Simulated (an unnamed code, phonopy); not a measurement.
# InAs: highest at Gamma without the LO-TO term against volume, fitted and tested on a withheld row

The database entry behind the starting cell differs from later determinations by our own check (about 0.4 % short), so it need not match the best structure at ambient conditions.

System: InAs, 1 In and 1 As in the cell, space group F-43m. From the study “Grüneisen parameters and expansion of InAs (F-43m)”.

Method: DFT PBEsol, scalar-relativistic, plane waves, PAW (unnamed code). Settings shared by all rows: cutoff 420 eV. This functional closes the gap of a crystal that is a semiconductor, so the runs use smearing; on a Γ-centred mesh partly filled states at the band edge can then soften the optical modes and make the results hang on the k-mesh, which was not tested here.

Results; the value marked ? is withheld:

```tsv
volume (Å³/atom)	highest at Gamma without the LO-TO term (cm⁻¹)
27.341	216.62
27.764	212.23
28.186	?
28.609	203.81
29.032	199.77
29.596	194.55
```

**Question.** Fit the rows given and predict the highest at Gamma without the LO-TO term at volume = 28.186 Å³/atom.

**Law.** A mode with a constant Grüneisen parameter γ obeys ln ω = const − γ ln V, a straight line in u = ln(V/28.609). In symbols, ln ω = c0 + c1 u, with highest at Gamma without the LO-TO term in cm⁻¹.

**Fit.** Least squares on 5 rows: the means are -0.005344 for u and 5.32418 for ln ω; the sums about the means are Sxx = 0.00417709 and Sxy = -0.00565929. So c1 = Sxy/Sxx = -1.3548 and c0 = 5.32418 − c1 × (-0.005344) = 5.31694.

```tsv
volume (Å³/atom)	u	ln ω	computed	fit	computed − fit
27.341	-0.045334	5.3781	216.62	216.666	-0.046
27.764	-0.029981	5.3577	212.23	212.206	0.024
28.609	0	5.3172	203.81	203.759	0.051
29.032	0.014677	5.2972	199.77	199.748	0.022
29.596	0.033918	5.2707	194.55	194.608	-0.058
```

The slope gives γ = −c1 = 1.35: the frequency falls as the cell expands.

**Prediction.** At volume = 28.186 Å³/atom, u = -0.014896, the fit gives ln ω = 5.3371, so the law predicts 207.913 cm⁻¹. The computed value is 207.96 cm⁻¹, 0.047 above the prediction (under 0.1 % of it). The row lies between fitted rows, so this is an interpolation.

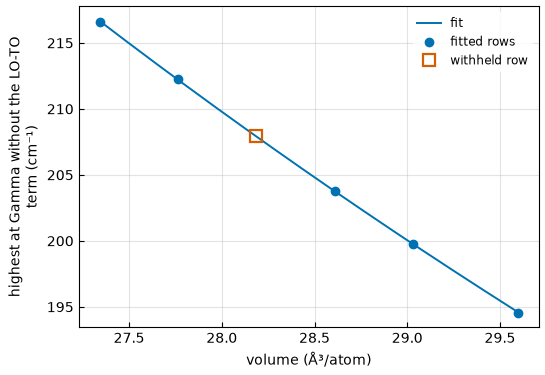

The rows, the fitted law and the withheld row.

Measured cost of this study's runs, whether or not they are used above (unnamed code, PBEsol, InAs, 2 atoms, cutoff 420 eV), all on 4 threads of Arm Neoverse V1, shared host:

| run | k-mesh | q-mesh | runs | wall time |
| --- | --- | --- | --- | --- |
| SCF | 6×6×6 | – | 1 | 0.63 s |
| cell relaxation | 12×12×12 | – | 2 | 6.2 to 9.3 s each |
| DFPT phonons | 12×12×12 | 4×4×4 | 6 | 6.3 to 6.6 min each |
| SCF | 12×12×12 | – | 5 | 1.6 to 2.8 s each |

[Logs are printed without paths, hosts, clocks, repeated set-up lines and the standing remarks that a program may print on its own settings, such as how far it seeks lower states.]

[Hosts, paths, dates, database ids (printed as entryN), source tags and the programs' standing remarks are cut or masked in the printed files.]

[A step with changed settings may run another functional than the one named; its input shows which.]
